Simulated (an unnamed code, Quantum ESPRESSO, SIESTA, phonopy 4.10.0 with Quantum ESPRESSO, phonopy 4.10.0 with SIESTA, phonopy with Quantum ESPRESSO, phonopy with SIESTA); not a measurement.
# AlN (Fm-3m): converging finite-displacement phonons

Wanted: convergence of finite-displacement phonons of AlN (Fm-3m).

Calculated with Quantum ESPRESSO 7.5; DFT LDA, plane waves, GBRV ultrasoft pseudopotentials (first level).

## 1. Starting point

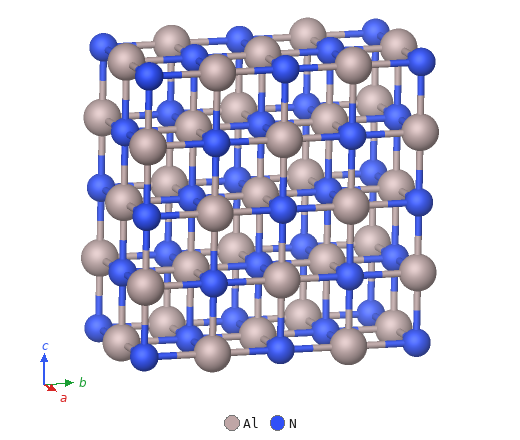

The starting structure, seen slightly off an axis (aluminium light grey, nitrogen blue). 1×2×2 cells are drawn. This picture shows the conventional cell, with its axes. Some periodic images of atoms are drawn too.

## 2. A first look

A cheap run with smearing and empty bands tells whether the crystal has a gap, which sets the smearing width and the k meshes later on.

This step: DFT LDA, scalar-relativistic, plane waves, PAW; PAW set soft_1 (unnamed code).

File input.yaml:

```yaml
crystal:
  lattice:
    - [-2.034518, 0.0, 2.034518]
    - [0.0, 2.034518, 2.034518]
    - [-2.034518, 2.034518, 0.0]
  atoms:
    - { symbol: Al, position: [0.5, 0.5, 0.5] }
    - { symbol: "N", position: [0.0, 0.0, 0.0] }
kpoints:
  mp_grid: { grid: [8, 8, 8] }
hamiltonian:
  xc: lda
  pseudopotentials: { kind: paw, paw: { folder: soft_1 }, xc_functional: pbe }
scf:
  occupations: { method: gaussian, width: 0.1 }
output:
  forces: true
  stress: true
  eigenvalues: true
```

The run is started by

```
$ dft run input.yaml --threads 2 --pin off --max-ram 5120MiB --backend cpu --events-out ev --progress --plain --runs-dir out
```

Numbers of over 12 decimals in the logs are rounded to 6 here.

Output:

```text
Engine: dft, aarch64-unknown-linux-gnu
Pseudopotentials: kind: paw
Pseudopotential: Al, paw, valence charge 3, recommended cutoff 420 eV (normal), soft_1/Al.paw
Pseudopotential: N, paw, valence charge 5, recommended cutoff 420 eV (normal), soft_1/N.paw
Functional definition: SPW92
  exchange = slater_x
  correlation = pw_c
Crystal: 2 atoms, lattice volume = 16.843 Å³
Basis set: ecut = 420 eV, 331 PW (Γ)
Bands: 8, of which v1, the nominal top of the filled ones, is band 4 counted from 1 (3 counted from 0)
Symmetry: 48 space group operations
Space group: Fm-3m (ITA 225), of the structure as read, at distance tolerance 2.6e-5 Å
k-points: 29 of 512
Non-local potential: Al, projectors of the file, l = 0: 2, l = 1: 2, l = 2: 1
Non-local potential: N, projectors of the file, l = 0: 2, l = 1: 2, l = 2: 1
PAW form: soft (Blöchl's): semilocal exchange-correlation on the pseudo side does not see the compensation charge
[...]
E_ewald      = -333.671934
  E_core_change = 0.135761  (= ΣΔE_core)
  E_smearing   = -0.000000  (= −TS)
  E_closure    = 0.000000  (closes the sum)
  Σ components = -889.637091   (vs F -889.637091, Δ=0.00e0)
--- Forces (eV/Å), atoms counted from 1 ---
  atom   1  Al    -0.00000000     0.00000000    -0.00000000
  atom   2  N      0.00000000     0.00000000     0.00000000
  max |Σ_I F_I| component: 2.30e-31 eV/Å
--- Stress (GPa, compression-positive) ---
      -11.086817       0.000000       0.000000
        0.000000     -11.086817      -0.000000
        0.000000       0.000000     -11.086817
  P = ⅓ Tr σ = -11.0868 GPa (-110.868 kbar)
--- Band table (eV; the first three rows and the last of 29) ---
  k-point 0: bands = ["-6.5624", "10.6596", "10.6596", "10.6596", "16.1402", "22.5709", "22.5709", "22.5709"]
  k-point 1: bands = ["-6.2460", "9.1830", "10.4789", "10.4789", "16.9880", "21.4497", "22.9730", "22.9730"]
  k-point 2: bands = ["-5.3442", "6.3814", "10.0864", "10.0864", "17.3670", "21.5168", "22.6570", "22.6570"]
  k-point 28: bands = ["-2.1691", "5.0461", "5.0461", "6.7655", "18.4001", "21.1609", "21.1609", "22.5363"]
[key lines of the parts left out:]
SCF converged after 6 iterations
Free energy (F): -889.637091 eV
Fermi energy:    12.804245 eV
```

Run time: 0.75 s. Hardware: 2 threads of Arm Neoverse V2, shared host; peak memory 0.22 GiB; 0.91 s of CPU time.

Numbers from this step:

```yaml
pressure: -11.09 GPa
gap_on_the_k_mesh: 4.289 eV
volume_per_atom: 8.421 Å³
```

A gap of 4.3 eV opens on this mesh, so the crystal is taken as an insulator; the start stands at -11 GPa.

## 3. The level's own cell, Quantum ESPRESSO LDA

A level has its own equilibrium cell, which is sought here; levels that aren't relaxed below take the first one's cell. Plane waves with GBRV ultrasoft potentials: the basis doesn't move with the atoms and converges with the cutoff.

This step: DFT LDA, plane waves, GBRV ultrasoft pseudopotentials (Quantum ESPRESSO 7.5).

File relax.py:

```python
import os
import numpy as np
from ase.io import read, write
from ase.calculators.espresso import Espresso, EspressoProfile
from ase.constraints import FixSymmetry
from ase.optimize import BFGS
from ase.filters import FrechetCellFilter

def calculator(label):
    return Espresso(profile=EspressoProfile(command='mpirun -n 2 pw.x -nk 2', pseudo_dir=os.path.abspath('pseudo')), directory=label,
                    pseudopotentials={'Al': 'Al.upf', 'N': 'N.upf'}, kpts=(8, 8, 8),
                    input_data=dict(ecutwfc=61.0, ecutrho=366.0, occupations='smearing', smearing='gaussian', degauss=0.002, conv_thr=1e-10,
                                    mixing_beta=0.7, electron_maxstep=200, tprnfor=True, tstress=True))

atoms = read('POSCAR')
atoms.set_constraint(FixSymmetry(atoms, symprec=1e-3))
atoms.calc = calculator('relax')
opt = BFGS(FrechetCellFilter(atoms), trajectory='relax.traj')
if not opt.run(fmax=0.002, steps=80):
    raise RuntimeError('relaxation not converged')
print('cell', atoms.cell.cellpar().round(4), 'volume per atom', round(atoms.get_volume() / len(atoms), 4))
```

File POSCAR:

```
Al N 
 1.0000000000000000
    -2.0345179999999998    0.0000000000000000    2.0345179999999998
     0.0000000000000000    2.0345179999999998    2.0345179999999998
    -2.0345179999999998    2.0345179999999998    0.0000000000000000
 Al  N  
   1   1
Direct
  0.5000000000000000  0.5000000000000000  0.5000000000000000
 -0.0000000000000000  0.0000000000000000 -0.0000000000000000
```

The run is started by

```
$ python relax.py
```

Output:

```text
[clock times left out]
Step          Energy          fmax
BFGS:    0     -367.448664        0.514074
BFGS:    1     -367.458268        0.370053
BFGS:    2     -367.468100        0.015441
BFGS:    3     -367.468130        0.000365
cell [ 2.8409  2.8409  2.8409 60.     60.     60.    ] volume per atom 8.1059
```

The steps of the relaxation:

```csv
step,energy less that of the first step (eV),volume (Å³)
1,0.0000,16.84
2,-0.0096,16.66
3,-0.0194,16.19
4,-0.0195,16.21
```

```csv
"conventional cell, symmetrised",before,after,change
a (Å),4.069,4.018,-1.3 %
b (Å),4.069,4.018,-1.3 %
c (Å),4.069,4.018,-1.3 %
volume (Å³/atom),8.42,8.11,-3.7 %
```

Final coordinates:

```xyz
2
Lattice="-2.0088 0.0000 2.0088 0.0000 2.0088 2.0088 -2.0088 2.0088 0.0000" Properties=species:S:1:pos:R:3 pbc="T T T"
Al   -2.0088    2.0088    2.0088
N     0.0000    0.0000    0.0000
```

Numbers from this step:

- volume per atom: 8.106 Å³

The cutoff is raised for this step, since the stress converges more slowly than the forces and a low one would shrink the cell.

## 4. Forces on displaced supercells, Quantum ESPRESSO LDA (own cell)

Moving one atom of a 2×2×2 supercell by 0.02 Å and reading all forces gives a row of force constants; symmetry keeps the number of cells small. A plane-wave run of another program serves as the yardstick of the series.

File forces.py:

```python
import os
import numpy as np
from ase.io import read, write
from ase.calculators.espresso import Espresso, EspressoProfile
from glob import glob

def calculator(label):
    return Espresso(profile=EspressoProfile(command='mpirun -n 2 pw.x -nk 2', pseudo_dir=os.path.abspath('pseudo')), directory=label,
                    pseudopotentials={'Al': 'Al.upf', 'N': 'N.upf'}, kpts=(4, 4, 4),
                    input_data=dict(ecutwfc=45.0, ecutrho=270.0, occupations='smearing', smearing='gaussian', degauss=0.002, conv_thr=1e-10,
                                    mixing_beta=0.7, electron_maxstep=200, tprnfor=True, tstress=False))

forces = []
for name in sorted(glob('POSCAR-*')):
    atoms = read(name, format='vasp')
    atoms.calc = calculator(name.replace('POSCAR', 'disp'))
    forces.append(atoms.get_forces())
    print(name, 'energy', round(atoms.get_potential_energy(), 6), 'eV  largest force', round(float(abs(forces[-1]).max()), 5), 'eV/A', flush=True)
np.save('forces.npy', np.array(forces))
```

File POSCAR:

```
Al N 
 1.0000000000000000
    -2.0087847999999990    0.0000000000000000    2.0087847999999990
     0.0000000000000000    2.0087847999999986    2.0087847999999995
    -2.0087847999999990    2.0087847999999986    0.0000000000000000
 Al  N  
   1   1
Direct
  0.4999999999999999  0.5000000000000000  0.5000000000000001
 -0.0000000000000000  0.0000000000000000  0.0000000000000000
```

File displace.py:

```python
import phonopy
from phonopy.interface.calculator import read_crystal_structure, write_supercells_with_displacements

cell, info = read_crystal_structure('POSCAR', interface_mode='vasp')
ph = phonopy.Phonopy(cell, supercell_matrix=[2, 2, 2], primitive_matrix='P')
ph.generate_displacements(distance=0.02)
write_supercells_with_displacements('vasp', ph.supercell, ph.supercells_with_displacements)
ph.save('phonopy_disp.yaml')
print(len(ph.supercells_with_displacements), 'displaced supercells of', len(ph.supercell), 'atoms')
```

The run is started by

```
$ python displace.py
$ python forces.py
```

Output:

```text
POSCAR-001 energy -2939.687344 eV  largest force 0.25378 eV/A
POSCAR-002 energy -2939.687504 eV  largest force 0.24124 eV/A
```

The largest force components lie between 0.24 and 0.25 eV/Å. The forces are taken at 45 Ry, well under the cutoff of the relaxation, so they carry a larger basis error.

## 5. From forces to phonons, Quantum ESPRESSO LDA (own cell)

Forces over shifts give the constants, symmetry fills in the rest, and the drift of the forces is removed so that the acoustic modes vanish at Γ. Only wavevectors that fit the supercell are exact.

File phonons.py:

```python
import numpy as np
import phonopy

ph = phonopy.load('phonopy_disp.yaml', produce_fc=False, is_nac=False)
f = np.load('forces.npy')
ph.forces = f - f.mean(axis=1, keepdims=True)
ph.produce_force_constants()
ph.symmetrize_force_constants()
ph.run_mesh([2, 2, 2], is_gamma_center=True)
for q, w, x in zip(ph.mesh.qpoints, ph.mesh.weights, ph.mesh.frequencies):
    print('q', np.round(q, 4), 'weight', w, 'THz', np.round(x, 3))
ph.run_mesh([15, 15, 15], is_gamma_center=True)
ph.run_thermal_properties(temperatures=[100, 300], cutoff_frequency=0.05)
for t, F, S, C in zip(*ph.thermal_properties.thermal_properties):
    print(f'T {t:.0f} K  F {F:.3f} kJ/mol  S {S:.3f} J/K/mol  Cv {C:.3f} J/K/mol')
```

The run is started by

```
$ python phonons.py
```

Output:

```text
q [0. 0. 0.] weight 1 THz [-0.    -0.     0.    14.291 14.291 14.291]
q [-0.5  0.   0. ] weight 4 THz [ 9.299  9.299 13.748 13.748 20.563 22.837]
q [-0.5 -0.5  0. ] weight 3 THz [ 9.97   9.97  14.264 17.375 17.375 21.851]
T 100 K  F 17.377 kJ/mol  S 1.572 J/K/mol  Cv 4.998 J/K/mol
T 300 K  F 15.321 kJ/mol  S 20.724 J/K/mol  Cv 32.256 J/K/mol
```

Worked out from the results:

```
share of modes beyond 3i cm⁻¹ on the dense interpolated mesh       : 0
lowest frequency on the path                                       : 0 cm⁻¹
highest optical zone-centre mode (no LO-TO term)                   : 476.7 cm⁻¹
lowest optical zone-centre mode                                    : 476.7 cm⁻¹
lowest mode on the q mesh (acoustic ones at the zone centre apart) : 310.2 cm⁻¹
```

No LO-TO term; unit eigenvectors of the mass-weighted matrix. Modes at Γ, with each element's share of the kinetic energy:

```csv
mode,frequency (cm⁻¹),symmetry,Al %,N %
1,0.0,T1u,66,34
2,0.0,T1u,66,34
3,0.0,T1u,66,34
4,476.7,T1u,34,66
5,476.7,T1u,34,66
6,476.7,T1u,34,66
```

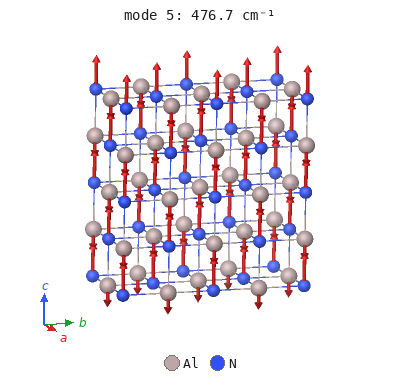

Displacement patterns of mode 5 at Γ; arrows are exaggerated. 1×2×2 conventional cells are drawn. Some periodic images of atoms are drawn too.

Frequencies (cm⁻¹) at each irreducible wavevector; negative means imaginary. Frequencies by wavevector:

```csv
q (fractions),star,mode 1,mode 2,mode 3,mode 4,mode 5,mode 6
0 0 0,1,0,0,0,476.7,476.7,476.7
-0.5 0 0,4,310.2,310.2,458.6,458.6,685.9,761.8
-0.5 -0.5 0,3,332.6,332.6,475.8,579.6,579.6,728.9
```

Phonopy, no LO-TO term. Phonon branches along the path, in cm⁻¹:

```csv
point,branch 1,branch 2,branch 3,branch 4,branch 5,branch 6
Γ,0,0,0,477,477,477
X,333,333,476,580,580,729
U,312,471,473,536,641,688
jump to K,312,471,473,536,641,688
Γ,0,0,0,477,477,477
L,310,310,459,459,686,762
W,395,446,446,565,657,657
X,333,333,476,580,580,729
```

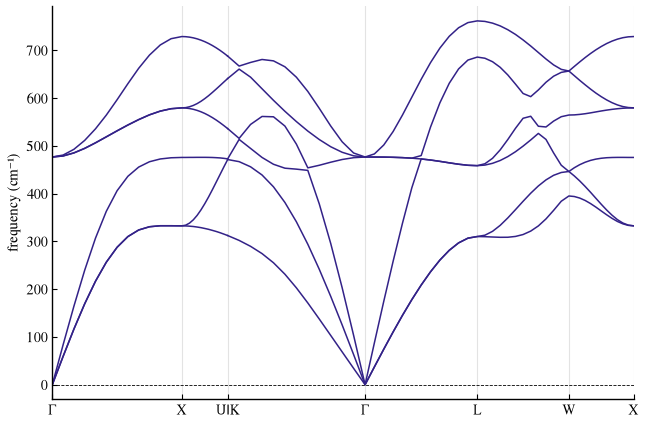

Phonon branches along the path.

The phonon density of states has structure finer than the step of the table below, so its rows give means over 50 cm⁻¹, whole bins alone (the curve runs from -10 to 793 cm⁻¹). Peaks (cm⁻¹: height): Al 308.3: 0.0170, 480.1: 0.0100, 545.8: 0.00804, 601.4: 0.00501; N 470.0: 0.0134, 545.8: 0.0134, 601.4: 0.00811, 697.4: 0.0148.

Phonopy on the run's constants, 21x21x21 mesh, Gaussian sigma 5.7 cm-1. Phonon density of states against wavenumber; means over each step; values in 1/cm⁻¹/cell:

```csv
wavenumber (cm⁻¹),Al,N
50,5.9e-5,2.9e-5
100,3.2e-4,1.5e-4
150,7.8e-4,3.1e-4
200,0.00167,5.1e-4
250,0.00406,7.6e-4
300,0.0122,0.00101
350,0.00972,8.5e-4
400,0.00617,4.7e-4
450,0.00531,0.00572
500,0.00701,0.0122
550,0.00627,0.0115
600,0.00380,0.00716
650,0.00216,0.00551
700,4.3e-4,0.0114
750,5.2e-5,0.00237
```

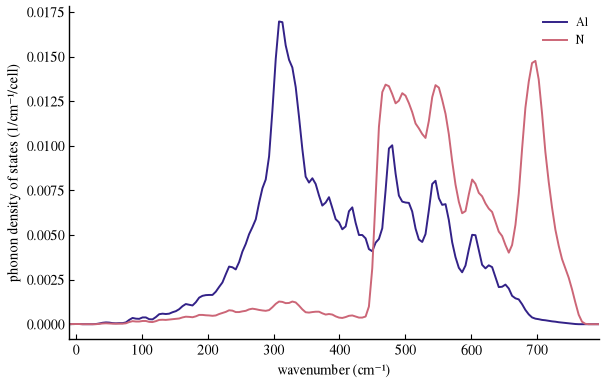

Phonon density of states against wavenumber.

The lowest mode on the 2×2×2 mesh, acoustic ones at Γ apart, lies at 310 cm⁻¹.

## 6. Displaced cells, basis TZP

Each added shell lets the density follow the moving atom better, at a higher cost. Strictly confined atomic orbitals (TZP) keep the basis small; forces then carry an error of the basis and a ripple from the real-space grid.

This step: DFT LDA, numerical atomic orbitals (TZP), PseudoDojo norm-conserving pseudopotentials converted to PSML (SIESTA 5.4.2).

File forces.py:

```python
import os
import numpy as np
from ase.io import read, write
from ase.units import Rydberg
from ase.calculators.siesta import Siesta
from ase.calculators.siesta.parameters import Species
from glob import glob

def calculator(label):
    return Siesta(label='siesta', directory=label, command='mpirun -n 2 siesta < PREFIX.fdf > PREFIX.out', xc='PW92', basis_set='TZP',
                  energy_shift=0.005 * Rydberg, mesh_cutoff=800 * Rydberg, spin='non-polarized', pseudo_path=os.path.abspath('pseudo'), symlink_pseudos=True,
                  species=[Species(symbol=e, basis_set='TZP', pseudopotential=e + '.psml') for e in ['Al', 'N']],
                  fdf_arguments={'kgrid.MonkhorstPack': ['4 0 0 0.0', '0 4 0 0.0', '0 0 4 0.0'], 'SCF.DM.Tolerance': 1e-6, 'MaxSCFIterations': 200, 'SCF.MustConverge': True,
                                 'ElectronicTemperature': '0.01 eV', 'SCF.Mixer.Weight': 0.2, 'SCF.Mixer.History': 8, 'Diag.ParallelOverK': True,
                                 'Grid.CellSampling': ['0.5 0.5 0.0', '0.5 0.0 0.5', '0.0 0.5 0.5']})

forces = []
for name in sorted(glob('POSCAR-*')):
    atoms = read(name, format='vasp')
    atoms.calc = calculator(name.replace('POSCAR', 'disp'))
    forces.append(atoms.get_forces())
    print(name, 'energy', round(atoms.get_potential_energy(), 6), 'eV  largest force', round(float(abs(forces[-1]).max()), 5), 'eV/A', flush=True)
np.save('forces.npy', np.array(forces))
```

POSCAR is that of step 4.

displace.py is that of step 4.

The run is started by

```
$ python displace.py
$ python forces.py
```

Output:

```text

```

The run was cut off at its time limit.

The time allotted to this level ran out, so this level gives no phonons.

## 7. Forces on displaced supercells, basis SZ

Strictly confined atomic orbitals (SZ) keep the basis small; forces then carry an error of the basis and a ripple from the real-space grid.

This step: DFT LDA, numerical atomic orbitals (SZ), PseudoDojo norm-conserving pseudopotentials converted to PSML (SIESTA 5.4.2).

Edit forces.py of step 6 so:

```diff
@@ -9,5 +9,5 @@
 def calculator(label):
-    return Siesta(label='siesta', directory=label, command='mpirun -n 2 siesta < PREFIX.fdf > PREFIX.out', xc='PW92', basis_set='TZP',
+    return Siesta(label='siesta', directory=label, command='mpirun -n 2 siesta < PREFIX.fdf > PREFIX.out', xc='PW92', basis_set='SZ',
                   energy_shift=0.005 * Rydberg, mesh_cutoff=800 * Rydberg, spin='non-polarized', pseudo_path=os.path.abspath('pseudo'), symlink_pseudos=True,
-                  species=[Species(symbol=e, basis_set='TZP', pseudopotential=e + '.psml') for e in ['Al', 'N']],
+                  species=[Species(symbol=e, basis_set='SZ', pseudopotential=e + '.psml') for e in ['Al', 'N']],
                   fdf_arguments={'kgrid.MonkhorstPack': ['4 0 0 0.0', '0 4 0 0.0', '0 0 4 0.0'], 'SCF.DM.Tolerance': 1e-6, 'MaxSCFIterations': 200, 'SCF.MustConverge': True,
```

POSCAR is that of step 6.

displace.py is that of step 6.

The run is started by

```
$ python displace.py
$ python forces.py
```

Output:

```text
POSCAR-001 energy -2773.305858 eV  largest force 0.36373 eV/A
POSCAR-002 energy -2773.307182 eV  largest force 0.26977 eV/A
```

The largest force components lie between 0.27 and 0.36 eV/Å.

## 8. Force constants by phonopy, basis SZ

phonons.py is that of step 5.

The run is started by

```
$ python phonons.py
```

Output:

```text
q [0. 0. 0.] weight 1 THz [-0.    -0.     0.    15.755 15.755 15.755]
q [-0.5  0.   0. ] weight 4 THz [11.451 11.451 14.679 14.679 23.313 23.809]
q [-0.5 -0.5  0. ] weight 3 THz [11.273 11.273 18.953 19.124 19.124 22.995]
T 100 K  F 19.436 kJ/mol  S 0.955 J/K/mol  Cv 3.246 J/K/mol
T 300 K  F 17.874 kJ/mol  S 16.783 J/K/mol  Cv 29.302 J/K/mol
```

The highest mode goes from 762 cm⁻¹ in the first run to 795 cm⁻¹ in the same cell.

## 9. Side by side: Quantum ESPRESSO LDA GBRV ultrasoft 45 (own cell) and SIESTA LDA SZ

Modes are matched by rank at each shared wavevector, so modes of unlike symmetry can be paired where their order differs.

Numbers from this step:

```
root-mean-square difference             : 66.01 cm⁻¹
largest difference                      : 156.4 cm⁻¹
root-mean-square difference on the path : 63.7 cm⁻¹
largest difference on the path          : 156.4 cm⁻¹
```

The 12 of 15 modes that differ most. Frequencies side by side:

```csv
q (reciprocal lattice),mode,Quantum ESPRESSO LDA GBRV ultrasoft 45 (own cell) (cm⁻¹),SIESTA LDA SZ (cm⁻¹)
0 0 0,4,476.7,525.5
0 0 0,5,476.7,525.5
0 0 0,6,476.7,525.5
-0.5 0 0,1,310.2,382
-0.5 0 0,2,310.2,382
-0.5 0 0,5,685.9,777.6
-0.5 -0.5 0,1,332.6,376
-0.5 -0.5 0,2,332.6,376
-0.5 -0.5 0,3,475.8,632.2
-0.5 -0.5 0,4,579.6,637.9
-0.5 -0.5 0,5,579.6,637.9
-0.5 -0.5 0,6,728.9,767
```

Lines: Quantum ESPRESSO LDA GBRV ultrasoft 45 (own cell). Phonon branches along the path, in cm⁻¹:

(Unchanged from step 5.)

The same for SIESTA LDA SZ:

```csv
point,branch 1,branch 2,branch 3,branch 4,branch 5,branch 6
Γ,0,0,0,526,526,526
X,376,376,632,638,638,767
U,378,541,582,598,687,729
K,378,541,582,598,687,729
Γ,0,0,0,526,526,526
L,382,382,490,490,778,794
W,466,548,548,598,703,703
X,376,376,632,638,638,767
```

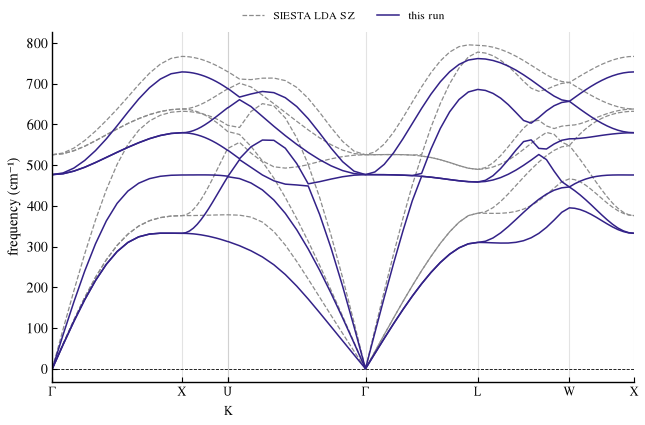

Phonon branches along the path; dashed: SIESTA LDA SZ.

Differences on the mesh leave out the acoustic modes at Γ and count each listed wavevector once.

The largest difference on the solved modes is 156.4 cm⁻¹, 21 % of the first level's highest frequency, between 476 and 632 cm⁻¹ as paired by rank.

## 10. Forces on displaced supercells, basis SZP

Strictly confined atomic orbitals (SZP) keep the basis small; forces then carry an error of the basis and a ripple from the real-space grid.

This step: DFT LDA, numerical atomic orbitals (SZP), PseudoDojo norm-conserving pseudopotentials converted to PSML (SIESTA 5.4.2).

Edit forces.py of step 7 so:

```diff
@@ -9,5 +9,5 @@
 def calculator(label):
-    return Siesta(label='siesta', directory=label, command='mpirun -n 2 siesta < PREFIX.fdf > PREFIX.out', xc='PW92', basis_set='SZ',
+    return Siesta(label='siesta', directory=label, command='mpirun -n 2 siesta < PREFIX.fdf > PREFIX.out', xc='PW92', basis_set='SZP',
                   energy_shift=0.005 * Rydberg, mesh_cutoff=800 * Rydberg, spin='non-polarized', pseudo_path=os.path.abspath('pseudo'), symlink_pseudos=True,
-                  species=[Species(symbol=e, basis_set='SZ', pseudopotential=e + '.psml') for e in ['Al', 'N']],
+                  species=[Species(symbol=e, basis_set='SZP', pseudopotential=e + '.psml') for e in ['Al', 'N']],
                   fdf_arguments={'kgrid.MonkhorstPack': ['4 0 0 0.0', '0 4 0 0.0', '0 0 4 0.0'], 'SCF.DM.Tolerance': 1e-6, 'MaxSCFIterations': 200, 'SCF.MustConverge': True,
```

POSCAR is that of step 7.

displace.py is that of step 7.

The run is started by

```
$ python displace.py
$ python forces.py
```

Output:

```text
POSCAR-001 energy -2789.059946 eV  largest force 0.298 eV/A
POSCAR-002 energy -2789.060548 eV  largest force 0.25524 eV/A
```

The largest force components lie between 0.26 and 0.30 eV/Å.

## 11. From forces to phonons, basis SZP

phonons.py is that of step 8.

The run is started by

```
$ python phonons.py
```

Output:

```text
q [0. 0. 0.] weight 1 THz [ 0.     0.     0.    15.305 15.305 15.305]
q [-0.5  0.   0. ] weight 4 THz [10.323 10.323 14.397 14.397 21.821 23.017]
q [-0.5 -0.5  0. ] weight 3 THz [10.508 10.508 15.734 18.254 18.254 22.343]
T 100 K  F 18.306 kJ/mol  S 1.231 J/K/mol  Cv 4.093 J/K/mol
T 300 K  F 16.498 kJ/mol  S 18.802 J/K/mol  Cv 30.923 J/K/mol
```

The highest mode goes from 762 cm⁻¹ in the first run to 768 cm⁻¹ in the same cell.

(Continued in part 2 of 2.)

[Host names and launcher messages were left out of these logs when they were recorded.]

[Logs are printed without paths, hosts, clocks, repeated set-up lines and the standing remarks that a program may print on its own settings, such as how far it seeks lower states.]

[Hosts, paths, dates, database ids (printed as entryN), source tags and the programs' standing remarks are cut or masked in the printed files.]
